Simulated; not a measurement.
# GdRh₂: how its magnetic order melts

GdRh₂, cubic, space group Fd3̄m (No. 227), a = 7.531 Å. Exchange couplings were computed with PBEsol+U (a plane-wave cutoff of 420 eV and 8 × 8 × 8 k-points), with U = 6 eV on Gd f, in the ferromagnetic state. A classical Heisenberg model with these couplings (pairs out to 7.5 Å, 432 spins in a periodic cell) was then sampled by Monte Carlo. The order parameter is 1 when all spins follow the pattern of the state that the couplings come from.

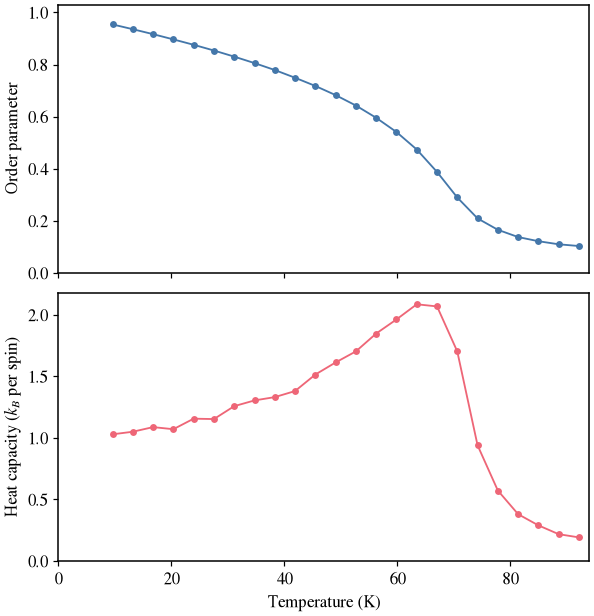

## Questions

1. Read the transition temperature off the plots.
2. Mean-field theory with the same couplings gives 80 K. How far is that from the simulation, and why?

## Answers

1. The heat capacity is highest at 63 K, and the order parameter falls through one half at 62 K.
2. It lies 26 % above the peak. Mean-field theory leaves out fluctuations; the small cell also moves the peak down by a few per cent.

This is the order of the calculation; it isn't set against experiment here. The cell is a computed one from the Materials Project, not a measured one.

The run (SCF, exchange couplings and bands, from a saved state, PBEsol+U, spin-polarised, GdRh2, 6 atoms, k-mesh 8×8×8, cutoff 420 eV) took 13 min on 4 threads of Arm Neoverse V1, shared host. The earlier runs whose files it reads are not counted.
